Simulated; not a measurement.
# Sr_Si in Si3N4 (P6_3/m), charge +1, part 2 of 2

One charge state (+1) of a substitutional impurity in Si3N4 (P6_3/m), run in a cell of 126 host atoms with 1 Si taken out and 1 Sr put in.

Plane-wave PAW DFT, PBEsol; relaxation and single points of a defect supercell at fixed charge in a uniform background.

So far: Set-up; Relaxing the atoms, PBEsol.

### Step 2. Relaxing the atoms, PBEsol (continued)

Level of this step: plane-wave PAW DFT, PBEsol; relaxation of all atoms of a defect supercell at fixed charge in a uniform background; PAW set soft_1.

Step by step:

| step | energy less that of the first step (eV) | largest force component (eV/Å) |
| --- | --- | --- |
| 1 | 0.0000 | 12.9445 |
| 2 | -9.0038 | 7.1487 |
| 3 | -13.1123 | 1.8319 |
| 4 | -13.7913 | 0.7371 |
| 5 | -13.9812 | 0.5430 |
| 6 | -14.0176 | 0.4805 |
| 7 | -14.0299 | 0.2289 |
| 8 | -14.0395 | 0.2122 |
| 9 | -14.0482 | 0.0400 |
| 10 | -14.0484 | 0.0158 |

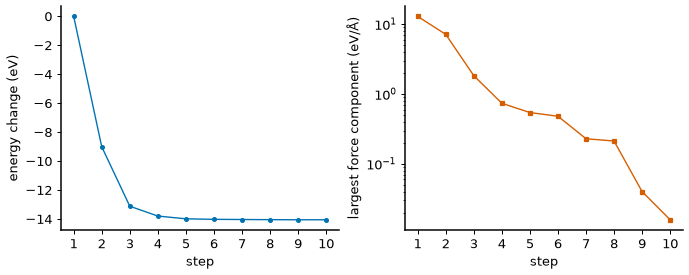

Energy and largest force along the relaxation.

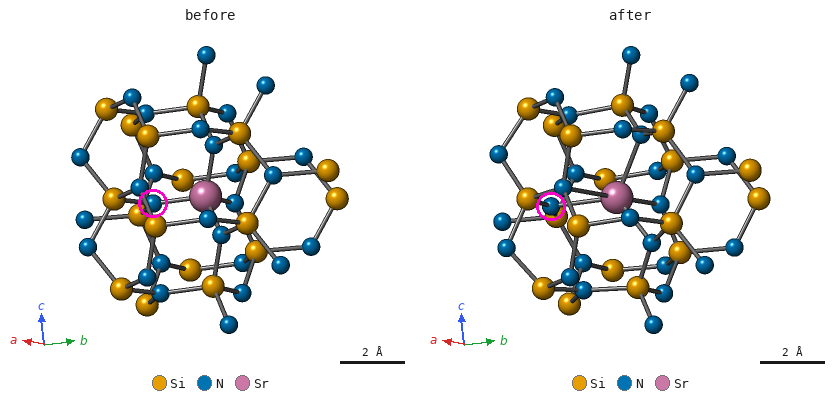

Before and after: the atoms that start within 5 Å of the centre. N62, which moves most, is ringed if it is among them.

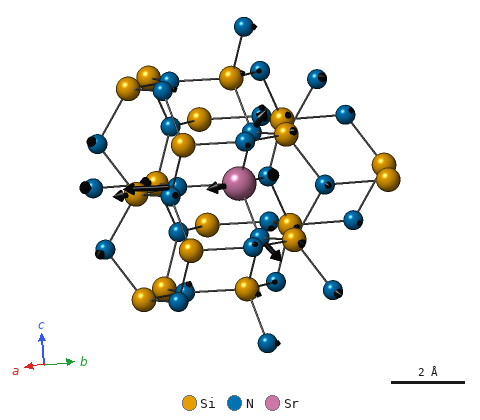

Displacements in the relaxation from the typed sites near the centre, exaggerated, the mean shift taken out; the longest in the cell stands for 0.79 Å.

The atoms that moved most (Å, from the sites as typed, ahead of the random displacement, the mean shift of all atoms taken out):

| atom | dx | dy | dz | length |
| --- | --- | --- | --- | --- |
| N62 | 0.621 | -0.481 | 0.009 | 0.786 |
| N71 | -0.173 | 0.235 | -0.315 | 0.430 |
| N113 | -0.121 | 0.222 | 0.285 | 0.382 |
| Sr44 | 0.338 | -0.064 | -0.027 | 0.345 |
| N76 | 0.021 | -0.311 | 0.001 | 0.312 |
| N67 | -0.216 | -0.204 | -0.003 | 0.297 |
| Si56 | 0.273 | 0.004 | 0.003 | 0.273 |
| Si52 | 0.070 | -0.253 | 0.003 | 0.262 |

The largest force component ends at 0.0158 eV/Å, within the tolerance of 0.02 eV/Å. The energy fell by 14.05 eV, counted from the randomly displaced start.

Neighbours of Sr44 at the end:

| atom | distance (Å) |
| --- | --- |
| N113 | 2.214 |
| N71 | 2.214 |
| N62 | 2.217 |
| N67 | 2.280 |
| N83 | 2.736 |
| Si56 | 2.929 |
| Si2 | 2.965 |
| Si86 | 2.996 |

### Step 3. Levels and charges at this geometry

Defect states can disperse in a cell of this size, so the energy is taken again at a 2×2×2 shifted mesh, on the relaxed structure. This run also reports how far each state near the gap is spread, and the spin density at the nuclei.

The sampling is now a 2×2×2 shifted mesh.

qp1_M3.point/input.yaml reads:

```yaml
crystal:
  checkpoint: "../qp1_M3.relax.run"
  host: checkpoint
total_charge: 1
basis:
  ecutwfc: 420
  xc_grid: 2
hamiltonian:
  xc: pbesol
  pseudopotentials: { kind: paw, paw: { folder: soft_1 }, xc_functional: pbe }
kpoints:
  mp_grid: { grid: [2, 2, 2], shift: [0.5, 0.5, 0.5] }
magnetization:
  spin_polarized: true
  initial_magnetization: 3
  spin_locking: { lock_magnetization: hard }
scf:
  occupations: { method: fermi_dirac, width: 0.01 }
  max_iter: 100
output:
  forces: true
  eigenvalues: true
  charged_corrections:
    epsilon: [4.29, 4.29, 4.37]
    static_epsilon: [8.29, 8.29, 8.25]
    defect_position: [0.352834, 0.473222, 0.583333]
  eigenstates: { localisation: true }
  populations: true
  efg: {}
checkpoint:
  read: "../qp1_M3.relax.run"
  write: "../qp1_M3.point.run"
  compress: false
  write_wavefunctions: false
  write_every: 100000
```

Command:

```bash
> dft run input.yaml --threads 4 --pin off --max-ram 15073MiB --backend cpu --events-out ev --progress --plain --runs-dir out
```

Numbers of over 12 decimals in the logs are rounded to 6 here.

Log:

```text
[...]
crystal.checkpoint: the structure is that of <dir>, a `relax` run, at its step 10: its result, under pbesol at a charge of 1 e; 126 atoms read, 0 with a starting moment; crystal.structure_sha256 for this input is
Sr: output.efg is read without spin–orbit coupling, which moves field gradients at and beside such atoms by some per cent and up to a factor of two; PAW files take it under magnetization.noncollinear and magnetization.spin_orbit
[...]
Crystal: 126 atoms, lattice volume = 1318.628 Å³
Basis set: ecut = 420 eV, 25805 PW (Γ), exchange–correlation on 180×180×120 points (8 copies of the dense FFT grid, shifted against one another)
Bands: 418, of which v1, the nominal top of the filled ones, is band 291 counted from 1 (290 counted from 0)
Symmetry: 1 space group operations
[...]
k-points: 4 of 8 (time reversal used)
[...]
Stability of the state it starts from, as read at its close in the collinear treatment: not read negative (Ritz values of 1 − χ₀K, real part plus size of imaginary part, from 1.0 to 1.3, by its mixing steps under no symmetry); [...]
Starting moments: Σ|m| = 3 μB on 126 of 126 sites; this step starts from the density that it was given
[...]
iter 1 solved again at ethr=9.36e-6 eV; its pass at ethr=3.10e-3 eV (dr2=5.44e-2 eV) is discarded
[...]
SCF iter  12: F=-63834.922209 eV  HF=-63834.922209 eV  |F-HF|=3.18e-9  |Δ(HF+E_count)|=   1.75e-8  Δρ=5.47e-7 (↑2.64e-7 ↓5.47e-7)  dr2=1.06e-8  dr2_m=5.89e-10  M=3.000 μB ∫|m|=3.181 μB  ethr=1.72e-11  ⟨swp⟩=2.0  Hψ=9315  notcnv=0
SCF 1 converged in 12 iterations: F = -63834.922209 eV  dr2 = 1.06e-8
[...]
SCF converged after 12 iterations
[...]
Magnetization: 3.0000 μB (292.0000 up, 289.0000 down)
Absolute magnetization: 3.1842 μB (∫|ρ↑−ρ↓|, with the PAW one-centre terms)
[...]
Per-site moments (μB) at R_I (Å): [(0.000457708, 0.710354), (0.000553621, 0.685104), (0.000216136, 0.708326), [... 123 left out ...]
Free energy (F): -63834.922209 eV
[...]
Internal energy: -63834.919256 eV  (E = F + TS)
E sigma→0 (E₀):  -63834.920733 eV
Entropy (-TS):   -0.002954 eV (-0.023 meV/atom)
Fermi energy:    8.118670 (↑ 10.329981, ↓ 8.118456) eV
[...]
--- Forces (eV/Å), atoms counted from 1 ---
  atom   1  Si     0.03210619    -0.01654826     0.00319203
  atom   2  Si    -0.00865740    -0.00638401     0.03489719
  [... 41 atoms left out ...]
  atom  44  Sr    -0.06351792    -0.03897741    -0.00594142
  [... 4 atoms left out ...]
  atom  49  Si     0.06266229    -0.01009991     0.10942283
  [... 12 atoms left out ...]
  atom  62  N      0.00635912    -0.03758143    -0.00347049
  [... 4 atoms left out ...]
  atom  67  N      0.01453250     0.02792531     0.01697449
  [... 3 atoms left out ...]
  atom  71  N      0.02610868     0.01385120     0.00457657
  [... 11 atoms left out ...]
  atom  83  N     -0.00082266     0.02235348    -0.00115719
  [... 2 atoms left out ...]
  atom  86  Si    -0.01063570    -0.02212300    -0.02291985
  [... 4 atoms left out ...]
  atom  91  Si     0.05929927     0.04169372    -0.10926878
  [... 21 atoms left out ...]
  atom 113  N      0.00133772     0.04157160    -0.01340016
  [... 13 atoms left out ...]
  max |Σ_I F_I| component: 5.95e-5 eV/Å
--- PAW observables at the nuclei: V_zz in 10²¹ V/m², potentials from the cell's mean, atoms counted from 1 ---
  [... 2 lines on atoms farther from the defect left out ...]
  atom   2  Si V_zz =    +1.922962   η = 0.5847   by run symmetry: allowed
            electrostatic potential = -1360.392624 V   contact ρ = 12820.380408 e/Å³   contact ρ_s (e/Å³): all electrons -0.093050, valence -0.090744
  [... 82 lines on atoms farther from the defect left out ...]
  atom  44  Sr V_zz =    -5.889932   η = 0.6574   by run symmetry: allowed
[...]
atom  49  Si V_zz =    -2.198504   η = 0.6572   by run symmetry: allowed
[...]
atom  62  N  V_zz =    -4.411534   η = 0.6862   by run symmetry: allowed
[...]
atom  67  N  V_zz =    -4.273828   η = 0.1428   by run symmetry: allowed
[...]
atom  71  N  V_zz =    -2.295342   η = 0.6186   by run symmetry: allowed
[...]
atom  83  N  V_zz =    -4.306607   η = 0.1124   by run symmetry: allowed
[...]
atom  86  Si V_zz =    +2.019311   η = 0.7590   by run symmetry: allowed
[...]
atom  91  Si V_zz =    -2.216011   η = 0.6639   by run symmetry: allowed
[...]
atom 113  N  V_zz =    +2.114977   η = 0.6017   by run symmetry: allowed
[...]
F Makov-Payne    = n/a  (the rows are of the electrons' constant alone; dft place-levels tells what screens the charge)
[...]
--- Band table (eV; the first three rows and the last of 8) ---
[...]
[... further k-points left out ...]
--- Löwdin populations: 126 sites ---
  site symbol       q [e]    m [muB]
     0     Si      2.6366    -0.0004
     1     Si      2.6880    -0.0078
  [... 41 atoms left out ...]
    43     Sr      8.1280     0.0424
  [... 4 atoms left out ...]
    48     Si      2.6518    -0.0087
  [... 12 atoms left out ...]
    61      N      5.8647     0.5967
  [... 4 atoms left out ...]
    66      N      5.9566     0.3095
  [... 3 atoms left out ...]
    70      N      5.9663     0.3306
  [... 11 atoms left out ...]
    82      N      5.9094     0.0152
  [... 2 atoms left out ...]
    85     Si      2.6851    -0.0067
  [... 4 atoms left out ...]
    90     Si      2.6515    -0.0085
  [... 21 atoms left out ...]
   112      N      5.9902     0.2751
  [... 13 atoms left out ...]
  spilling = 0.014288 (of n_electrons = 581.000000)
```

It took 11 min on 4 threads of Arm Neoverse V1, shared host; peak memory 9.9 GiB; 40 min of CPU time.

In the SCF lines HF is the Harris–Foulkes energy and dr2 the Hartree energy of the density residual, in eV; the loop may stop once dr2 is under the threshold and the program's other checks hold. Hψ counts applications of the Hamiltonian.

Under PBEsol at a 2×2×2 shifted mesh the largest force component on this structure is 0.11 eV/Å, so it isn't at rest in these settings.

States next to the filling edge at the first k-point, on the run's own zero (eigenstates.tsv). The participation number counts the atoms that a state is spread over, of 126; bands count from 0.

```csv
spin,band,energy (eV),occupation,participation,largest share on,share
down,283,7.716,1.00,26.0,N113,0.15
down,284,7.773,1.00,40.8,N19,0.06
down,285,7.809,1.00,39.6,N71,0.07
down,286,7.844,1.00,35.7,N62,0.08
down,287,7.923,1.00,30.0,N62,0.13
down,288,8.006,1.00,39.4,N119,0.08
down,289,8.161,0.01,16.0,N71,0.15
down,290,8.188,0.00,15.8,N67,0.18
down,291,8.556,0.00,5.3,N62,0.37
down,292,12.630,0.00,50.5,Si56,0.07
down,293,12.712,0.00,65.8,Si56,0.06
up,286,7.719,1.00,34.4,N108,0.07
up,287,7.774,1.00,38.7,N113,0.07
up,288,7.832,1.00,33.5,N113,0.08
up,289,7.861,1.00,27.9,N22,0.10
up,290,7.934,1.00,54.4,N108,0.04
up,291,8.003,1.00,41.0,N62,0.06
up,292,12.600,0.00,42.9,Si56,0.09
up,293,12.693,0.00,68.5,Si56,0.05
up,294,12.837,0.00,95.6,Si56,0.03
up,295,12.884,0.00,96.3,Si100,0.02
up,296,12.986,0.00,44.1,Si4,0.06
```

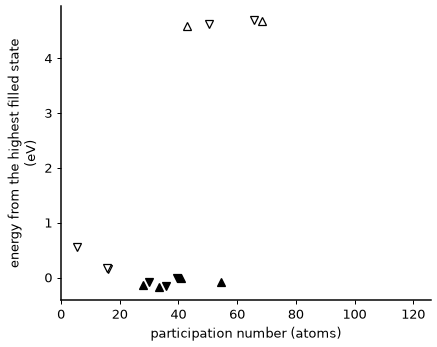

States next to the filling edge at the first k-point: energy against spread. Filled marks are occupied, open marks empty; triangles up and down are the spins.

Valence electrons by atom (Löwdin), nearest atoms first, with the excess over far atoms of the same element, which can also hold differences between inequivalent host sites (the log counts sites from 0):

```csv
atom,distance from the centre (Å),electrons,excess
Sr44,0.34,8.128,-
N67,2.03,5.957,0.058
N113,2.11,5.990,0.092
N71,2.14,5.966,0.068
N62,2.52,5.865,-0.034
Si86,2.94,2.685,0.050
Si2,2.96,2.688,0.053
N83,3.01,5.909,0.011
```

The largest moments in the atoms' spheres: N62 0.39, N71 0.21, N67 0.18, N76 0.17, N113 0.17, N35 0.09 μB.

Isotropic hyperfine couplings from the contact spin densities (Fermi contact term with core polarisation, no dipolar part), the largest:

```csv
atom,isotope,distance from the centre (Å),contact spin density (e/Å³),A (MHz)
Si52,29Si,3.26,-0.197,8.7
Si56,29Si,3.27,-0.149,6.6
Sr44,87Sr,0.34,0.618,-5.9
N62,14N,2.52,0.341,5.4
Si47,29Si,3.21,-0.106,4.6
Si49,29Si,3.16,-0.100,4.4
Si91,29Si,3.16,-0.100,4.4
Si2,29Si,2.96,-0.0930,4.1
Si86,29Si,2.94,-0.0842,3.7
Si89,29Si,3.20,-0.0838,3.7
```

From the caveats of place-levels on the PBEsol run of this state at a 2×2×2 shifted mesh, each cut to its opening words:

- charge +1 (3 μB): it parts from the run at its places by a charge that spreads by about 3.3 Å along one vector (2 Å or more is wide), by its potential at epsilon [4.29, 4.29, [...]
- charge +1 (3 μB): a band-filling correction moves a carrier to the host's band edge, which changes its energy by -0.246 eV

### Step 4. What came out

- charge: +1
- total moment: 3.00 μB, locked in the input
- energy gained in the first finished relaxation of this state as set up: 14.05 eV, from the randomly displaced start
- largest displacement from the ideal sites: 0.79 Å
- neighbours of Sr44: N 2.21, N 2.21, N 2.22, N 2.28, N 2.74, Si 2.93, Si 2.97 Å
- move of Sr44 off its site: 0.35 Å
- states at the filling edge: filled in part
- largest moment in an atom's sphere: 0.39 μB on N62

At charge +1 the cell relaxes by 14.05 eV from its start (a figure that depends in part on that start) in its first finished relaxation; after the last one (PBEsol) atoms stand up to 0.79 Å from the ideal sites. place-levels (PBEsol) holds charge +1 at 3 μB (lowest) and 1 μB (0.01 eV over the lowest), and puts (+1/0) at -0.03 eV (with band filling) above the valence top, with a gap of 4.19 eV. The energy fell by 14.048 eV from the randomly displaced start; against the sites as typed, N62 ends farthest off, by 0.79 Å, once the mean shift is taken out. Against a neutral run at the same places, place-levels reads the difference in charge as wide (3.28 Å where it is widest against the cell, wide from 1.98 Å); the carrier so read can be that of either run. Under PBEsol at a 2×2×2 shifted mesh, some levels at the filling edge are filled in part, under a smearing of 0.01 eV. Under PBEsol at a 2×2×2 shifted mesh, the place-levels run that reads this state adds a band-filling term of -0.25 eV, which it does where it finds carriers beyond a band edge of the host. Under PBEsol the spin or a carrier reads as spread out; as far as it is, those hyperfine couplings shrink as the cell grows and aren't those of a centre alone. Keep in mind: the images are only 8.7 Å apart; PBEsol makes the gap too small and tends to spread out bound carriers; force components of up to 0.11 eV/Å remain in a run at the final settings.

[Logs are printed without paths, hosts, clocks, repeated set-up lines and the standing remarks that a program may print on its own settings, such as how far it seeks lower states.]

[Hosts, paths, dates, database ids (printed as entryN), source tags and the programs' standing remarks are cut or masked in the printed files.]

[A defect's name tells the site on which it was built; relaxed atoms can leave that site.]

[For some hosts the program warned that the k-mesh of the response run may be too coarse for force constants and the static dielectric constant; such warnings are not shown here.]
